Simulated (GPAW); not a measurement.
The N K edge of atom 3 in Nb2N (P-3m1), with 6 Nb at 2.18 Å (octahedral, site symmetry -3m), was computed in 2 ways: excited-electron core hole (neutral cell) and no core hole. Program and functional: GPAW, LDA, Gaussian full width 0.9 eV up to 4 eV, rising linearly to 3.5 eV at 25 eV; cells of 3 and 9 atoms (the run without a hole in the smaller).

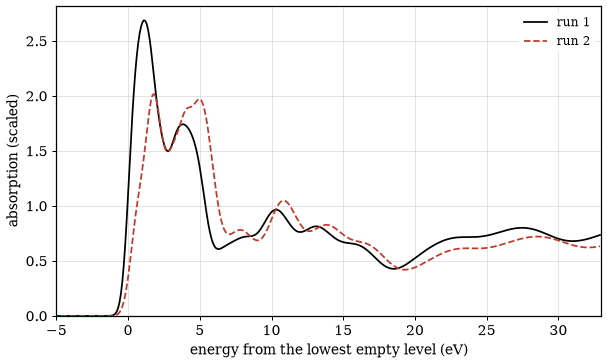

Each run is counted from its own lowest empty level or Fermi level and scaled to a mean of 1 over its first 20 eV.

Which run is which?

Run 1: excited-electron core hole (neutral cell) (area from −2 to 6 eV 10.7, main maxima 1.1 eV (2.69), 3.8 eV (1.74) and 10.3 eV (0.97)). Run 2: no core hole (area from −2 to 6 eV 9.7, main maxima 1.8 eV (2.02), 5.0 eV (1.97), 10.8 eV (1.05) and 13.8 eV (0.83)). With each curve scaled to its own mean, the area from −2 to 6 eV with the hole is 10.7 against 9.7, and the centre of weight from −1 to 20 eV moves by -0.7 eV (first and strongest maxima below 20 eV: 1.8 eV (2.02), 5.0 eV (1.97) and 10.8 eV (1.05) without the hole, 1.1 eV (2.69), 3.8 eV (1.74) and 10.3 eV (0.97) with it); the shape changes all the same, by 35 % r.m.s.

Measured cost of the runs behind these results (GPAW, LDA, Nb2N, cutoff 500 eV), all on 4 MPI ranks of Intel Xeon 6975P-C (Granite Rapids), shared host:

| run | atoms | k-mesh | spectrum's k-mesh | empty bands | core hole | wall time |
| --- | --- | --- | --- | --- | --- | --- |
| SCF | 3 | 9×9×5 | – | – | – | 8.8 s |
| core-level spectrum | 3 | 12×12×7 | 10×10×6 | 38 | – | 61 s |
| core-level spectrum | 9 | 5×5×5 | 6×6×6 | 108 | XCH | 3 min |

[Hosts, paths, dates, database ids (printed as entryN), source tags and the programs' standing remarks are cut or masked in the printed files.]

[Lists of maxima count a maximum above −3 eV only where it reaches 4 % of the highest in the window and stands out from its surroundings by 2 % of it (1.5 % where it reaches 55 %); shoulders and weaker maxima are passed over, and of the rest the first, up to two pre-edge ones and the few strongest are named.]
